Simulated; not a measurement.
**B2H4Br2: single points with varied inputs**

How do the results and run time of B2H4Br2 respond when the settings are drawn wide?

Method: the settings change from run to run; program: unnamed code, Gaussian basis.

## (1) The molecule

The geometry comes from an earlier relaxation with PBE0-D4 in a triple-zeta def2 set; it is a stationary point, not always the lowest conformer.

SMILES `[BH2-]1[Br+][BH2-][Br+]1`, 8 atoms, charge 0, spin multiplicity 1.

Atoms are counted from 1 here; the program's logs count them from 0.

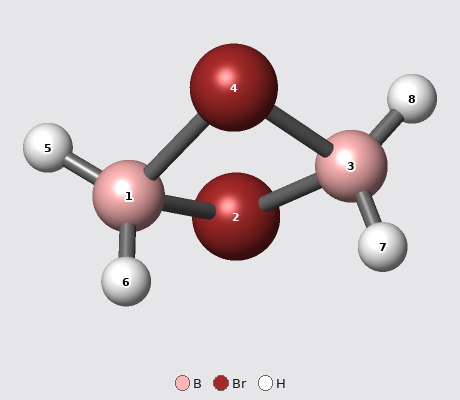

The geometry (boron pink, bromine red, hydrogen white); atoms are numbered from 1 in the order of the file.

## (2) r2SCAN50/x2c-TZVPPall

Set apart from the defaults: density fitting with def2-universal-jkfit, D3(BJ) dispersion.

Input file in.yaml:

```yaml
crystal:
  periodic: [false, false, false]
  atoms:
    - {symbol: B, position_ang: [-0.479038, 1.185615, -0.459050]}
    - {symbol: Br, position_ang: [-1.323000, -0.190896, 0.899228]}
    - {symbol: B, position_ang: [0.496362, -1.171933, 0.475484]}
    - {symbol: Br, position_ang: [0.823390, -0.202295, -1.369670]}
    - {symbol: H, position_ang: [-1.303949, 1.528693, -1.241238]}
    - {symbol: H, position_ang: [0.185852, 1.946251, 0.166036]}
    - {symbol: H, position_ang: [1.309419, -0.769289, 1.242420]}
    - {symbol: H, position_ang: [0.290964, -2.326145, 0.286790]}
basis:
  gaussian: {orbitals: x2c-TZVPPall, fitting: {mean_field: def2-universal-jkfit}}
hamiltonian: {xc: {name: r2SCAN50}, dispersion: d3bj}
```

Command:

```sh
$ dft run in.yaml --threads 4 --pin off --events-out ev --progress --plain --max-ram 10444MiB
```

What it wrote:

```text
Warning: the engine holds no damping parameters fitted to this dispersion correction and functional, so the run takes those fitted to r2scan50 beside the three-body term, which d3bj leaves out (hamiltonian.dispersion, under Limitations)
Functional definition: r2SCAN50
  name "r2SCAN50"
  cite "Bursch, Neugebauer, Ehlert & Grimme, J. Chem. Phys. 156, 134105 (2022) doi:10.1063/5.0086040"
  cite "Furness, Kaplan, Ning, Perdew & Sun, J. Phys. Chem. Lett. 11, 8208 (2020) doi:10.1021/acs.jpclett.0c02405"
  cite "Furness, Kaplan, Ning, Perdew & Sun, J. Phys. Chem. Lett. 11, 9248 (2020) doi:10.1021/acs.jpclett.0c03077"
  parent r2scan
  parameter a = 0.5
  parameter k0 = 0.174
  parameter k1 = 0.065
  parameter a1 = 4.9479
  exchange = (1 - a)*r2scan_x(k0 = k0, k1 = k1, a1 = a1) + a*exact_x
  correlation = r2scan_c
754 factors; integrals over basis functions are off by at most 9.6e-1 eV
mean field evaluation 1: about -143254.6401 eV, gradient 1.9e1 eV
mean field evaluation 2: about -143255.1485 eV, gradient 1.6e1 eV
mean field evaluation 4: about -143255.7438 eV, gradient 5.3e-1 eV
mean field evaluation 8: about -143255.7430 eV, gradient 4.4e-3 eV
mean field -143255.74304019 eV, -5264.5514544968 hartree, gradient 8.8e-6 eV, S^2 0.000000; 0 other end points of the search recorded, 0 dependent functions left out
reference -143255.74304738 eV, -5264.5514547612 hartree; 42, 42 occupied and 172, 172 virtual orbitals, 754 factors
Total energy: -143255.82271380 eV, -5264.5543824478 hartree
Relativity: scalar
```

It took 4.9 s on 4 threads of Arm Neoverse V1, shared host; peak memory 0.48 GiB.

## (3) PBE0-DH/pcseg-2

in.yaml, as its differences from that of step 2:

```diff
@@ -12,3 +12,4 @@
 basis:
-  gaussian: {orbitals: x2c-TZVPPall, fitting: {mean_field: def2-universal-jkfit}}
-hamiltonian: {xc: {name: r2SCAN50}, dispersion: d3bj}
+  gaussian: {orbitals: pcseg-2}
+hamiltonian: {xc: {name: PBE0-DH}}
+output: {forces: true}
```

Same command.

What it wrote (excerpt; [...] marks lines left out):

```text
Functional definition: PBE0-DH
  name "PBE0-DH"
  cite "Brémond & Adamo, J. Chem. Phys. 135, 024106 (2011) doi:10.1063/1.3604569"
  cite "Perdew, Burke & Ernzerhof, Phys. Rev. Lett. 77, 3865 (1996) doi:10.1103/PhysRevLett.77.3865"
[...]
1232 factors; integrals over basis functions are off by at most 1.1e-3 eV
[...]
mean field -141487.67150170 eV, -5199.5760238993 hartree, gradient 5.7e-6 eV, S^2 0.000000; 0 other end points of the search recorded, 0 dependent functions left out
20 core orbitals not correlated: weight in the atoms' cores, before any rotation towards them, 1.000 or more for the frozen orbitals, at most 0.000 for the correlated occupied ones
reference -141487.67152459 eV, -5199.5760247405 hartree; 22, 22 occupied and 160, 160 virtual orbitals, 1232 factors
second order -22.87485613 eV of doubles, -0.00000000 eV of singles
[...]
Total energy: -141490.53088161 eV, -5199.6811041727 hartree
Atom 0 at    -0.479038     1.185615    -0.459050 Å, force    -0.005811     0.045713    -0.006114 eV/Å
Atom 1 at    -1.323000    -0.190896     0.899228 Å, force     0.091874     0.011651    -0.065704 eV/Å
Atom 2 at     0.496362    -1.171933     0.475484 Å, force     0.025773    -0.030402     0.023905 eV/Å
Atom 3 at     0.823390    -0.202295    -1.369670 Å, force    -0.060311     0.012714     0.094190 eV/Å
Atom 4 at    -1.303949     1.528693    -1.241238 Å, force     0.090490    -0.037748     0.086158 eV/Å
Atom 5 at     0.185852     1.946251     0.166036 Å, force    -0.074409    -0.082768    -0.069621 eV/Å
Atom 6 at     1.309419    -0.769289     1.242420 Å, force    -0.089804    -0.046046    -0.083906 eV/Å
Atom 7 at     0.290964    -2.326145     0.286790 Å, force     0.022198     0.126887     0.021092 eV/Å
Dipole moment:    -0.030255    -0.023802    -0.028468 e Å
```

Wall time 13 s (4 threads of Arm Neoverse V1, shared host); peak memory 0.67 GiB.

Largest force 0.131 eV/Å, dipole 0.23 D.

## (4) CCSD(T)/STO-3G

Options: multiplicity 3, atoms shaken by 0.15 Å, correlated electrons set to outside_noble_gas, the search for lower states set to full.

Input file in.yaml:

```yaml
crystal:
  periodic: [false, false, false]
  atoms:
    - {symbol: B, position_ang: [-0.182199, 1.343898, -0.489386]}
    - {symbol: Br, position_ang: [-1.219080, -0.243302, 1.162903]}
    - {symbol: B, position_ang: [0.708153, -1.068179, 0.529764]}
    - {symbol: Br, position_ang: [0.798644, -0.315646, -1.216505]}
    - {symbol: H, position_ang: [-1.493298, 1.596566, -1.497673]}
    - {symbol: H, position_ang: [-0.018034, 1.870443, 0.070753]}
    - {symbol: H, position_ang: [1.309166, -0.849220, 1.166779]}
    - {symbol: H, position_ang: [0.133187, -2.192349, 0.202115]}
basis:
  gaussian: {orbitals: STO-3G}
magnetization: {spin_polarized: true, initial_magnetization: 2}
hamiltonian: {xc: {name: HF}}
correlation: {method: ccsd_t, electrons: outside_noble_gas}
scf: {lower_state_search: full}
```

The command is unchanged.

What it wrote (excerpt; [...] marks lines left out):

```text
Functional definition: HF
  name "HF"
  cite "Fock, Z. Phys. 61, 126 (1930) doi:10.1007/BF01340294"
  parent pbe
[...]
550 factors; integrals over basis functions are off by at most 5.5e-5 eV
[...]
mean field -139863.14614011 eV, -5139.8758180036 hartree, gradient 8.1e-6 eV, S^2 2.130503; 25 other end points of the search recorded, 0 dependent functions left out
determinant -139863.14614011 eV, -5139.8758180036 hartree, with singles and doubles -139866.53063472 eV, -5140.0001958864 hartree
determinant -139863.05549819 eV, -5139.8724869744 hartree, with singles and doubles -139866.18790353 eV, -5139.9876007477 hartree
determinant -139862.97724839 eV, -5139.8696113475 hartree, with singles and doubles -139866.33433723 eV, -5139.9929820867 hartree
determinant -139862.91881848 eV, -5139.8674640879 hartree, with singles and doubles -139866.52288481 eV, -5139.9999110827 hartree
[...]
determinant -139863.14614011 eV, -5139.8758180036 hartree, with singles and doubles -139866.56323826 eV, -5140.0013940444 hartree
determinant -139863.05549819 eV, -5139.8724869744 hartree, with singles and doubles -139866.45890238 eV, -5139.9975597714 hartree
determinant -139862.97724839 eV, -5139.8696113475 hartree, with singles and doubles -139866.34093701 eV, -5139.9932246243 hartree
determinant -139862.91881848 eV, -5139.8674640879 hartree, with singles and doubles -139866.57878441 eV, -5140.0019653548 hartree
30 core orbitals not correlated: weight in the atoms' cores, before any rotation towards them, 0.999 or more for the frozen orbitals, at most 0.000 for the correlated occupied ones
reference -139863.14614011 eV, -5139.8758180036 hartree; 13, 11 occupied and 7, 9 virtual orbitals, 550 factors
second order -2.20227322 eV of doubles, -0.00000000 eV of singles
cycle   1  -3.41709353 eV  change    4.6e-6 eV  update   5.3e-6
perturbative correction -0.06518199 eV, -0.0023953939 hartree
Total energy: -139866.62841563 eV, -5140.0037892685 hartree
```

Wall time 11 s (4 threads of Arm Neoverse V1, shared host).

⟨S²⟩ 2.131, T1 0.044. The spin excess of 0.13 shows a contaminated determinant.

## (5) RPA/cc-pVDZ

Set apart from the defaults: atoms shaken by 0.15 Å, correlated electrons set to outside_noble_gas, the search for lower states set to light.

Input file in.yaml:

```yaml
crystal:
  periodic: [false, false, false]
  atoms:
    - {symbol: B, position_ang: [-0.548352, 1.271348, -0.321735]}
    - {symbol: Br, position_ang: [-1.705786, -0.119925, 1.001764]}
    - {symbol: B, position_ang: [0.716227, -1.139285, 0.580740]}
    - {symbol: Br, position_ang: [0.651369, -0.431296, -1.443879]}
    - {symbol: H, position_ang: [-0.999048, 1.770154, -1.090018]}
    - {symbol: H, position_ang: [0.259315, 2.122342, 0.059560]}
    - {symbol: H, position_ang: [1.301019, -0.576136, 1.232992]}
    - {symbol: H, position_ang: [0.191177, -2.191484, 0.268276]}
basis:
  gaussian: {orbitals: cc-pVDZ}
hamiltonian: {xc: {name: HF}}
correlation: {method: rpa, electrons: outside_noble_gas}
scf: {lower_state_search: light}
```

The command is unchanged.

What it wrote:

```text
Functional definition: HF
  name "HF"
  cite "Fock, Z. Phys. 61, 126 (1930) doi:10.1007/BF01340294"
  parent pbe
  exchange = exact_x
  correlation = 0
1064 factors; integrals over basis functions are off by at most 9.0e-4 eV
mean field evaluation 1: about -141400.0889 eV, gradient 1.7e1 eV
mean field evaluation 2: about -141400.1298 eV, gradient 1.7e1 eV
mean field evaluation 4: about -141401.4160 eV, gradient 2.5e0 eV
mean field evaluation 8: about -141401.4430 eV, gradient 1.3e-1 eV
mean field -141401.44319873 eV, -5196.4071922126 hartree, gradient 4.3e-6 eV, S^2 0.000000; 0 other end points of the search recorded, 0 dependent functions left out
30 core orbitals not correlated: weight in the atoms' cores, before any rotation towards them, 1.000 or more for the frozen orbitals, at most 0.000 for the correlated occupied ones
reference -141401.44319873 eV, -5196.4071922126 hartree; 12, 12 occupied and 60, 60 virtual orbitals, 1064 factors
Total energy: -141415.09606079 eV, -5196.9089256391 hartree
```

It took 1.2 s on 4 threads of Arm Neoverse V1, shared host.

## (6) PBEsol/aug-cc-pVDZ

Options: density fitting with def2-universal-jkfit.

Input file in.yaml:

```yaml
crystal:
  periodic: [false, false, false]
  atoms:
    - {symbol: B, position_ang: [-0.479038, 1.185615, -0.459050]}
    - {symbol: Br, position_ang: [-1.323000, -0.190896, 0.899228]}
    - {symbol: B, position_ang: [0.496362, -1.171933, 0.475484]}
    - {symbol: Br, position_ang: [0.823390, -0.202295, -1.369670]}
    - {symbol: H, position_ang: [-1.303949, 1.528693, -1.241238]}
    - {symbol: H, position_ang: [0.185852, 1.946251, 0.166036]}
    - {symbol: H, position_ang: [1.309419, -0.769289, 1.242420]}
    - {symbol: H, position_ang: [0.290964, -2.326145, 0.286790]}
basis:
  gaussian: {orbitals: aug-cc-pVDZ, fitting: {mean_field: def2-universal-jkfit}}
hamiltonian: {xc: {name: PBEsol}}
output: {forces: true}
```

Launched as before.

What it wrote (excerpt; [...] marks lines left out):

```text
Functional definition: PBEsol
  name "PBEsol"
  cite "Perdew et al., Phys. Rev. Lett. 100, 136406 (2008) doi:10.1103/PhysRevLett.100.136406"
  cite "Perdew, Burke & Ernzerhof, Phys. Rev. Lett. 77, 3865 (1996) doi:10.1103/PhysRevLett.77.3865"
  parent pbesol
[...]
754 factors; integrals over basis functions are off by at most 2.5e-1 eV
[...]
mean field -141387.92403733 eV, -5195.9103721948 hartree, gradient 1.5e-5 eV, S^2 0.000000; 0 other end points of the search recorded, 0 dependent functions left out
[...]
reference -141387.92413250 eV, -5195.9103756921 hartree; 42, 42 occupied and 112, 112 virtual orbitals, 754 factors
Total energy: -141387.92413250 eV, -5195.9103756921 hartree
Atom 0 at    -0.479038     1.185615    -0.459050 Å, force     0.072012    -0.397715     0.069865 eV/Å
Atom 1 at    -1.323000    -0.190896     0.899228 Å, force    -0.086192    -0.014076     0.055222 eV/Å
Atom 2 at     0.496362    -1.171933     0.475484 Å, force    -0.211538     0.287654    -0.201887 eV/Å
Atom 3 at     0.823390    -0.202295    -1.369670 Å, force     0.050421    -0.014550    -0.090133 eV/Å
Atom 4 at    -1.303949     1.528693    -1.241238 Å, force    -0.345930     0.128098    -0.327611 eV/Å
Atom 5 at     0.185852     1.946251     0.166036 Å, force     0.284018     0.303095     0.267445 eV/Å
Atom 6 at     1.309419    -0.769289     1.242420 Å, force     0.333429     0.183295     0.315160 eV/Å
Atom 7 at     0.290964    -2.326145     0.286790 Å, force    -0.096220    -0.475803    -0.088062 eV/Å
Dipole moment:    -0.033918    -0.026686    -0.031920 e Å
```

Wall time 2 s (4 threads of Arm Neoverse V1, shared host).

Largest force 0.494 eV/Å, dipole 0.26 D.

(Continued in part 2 of 2.)
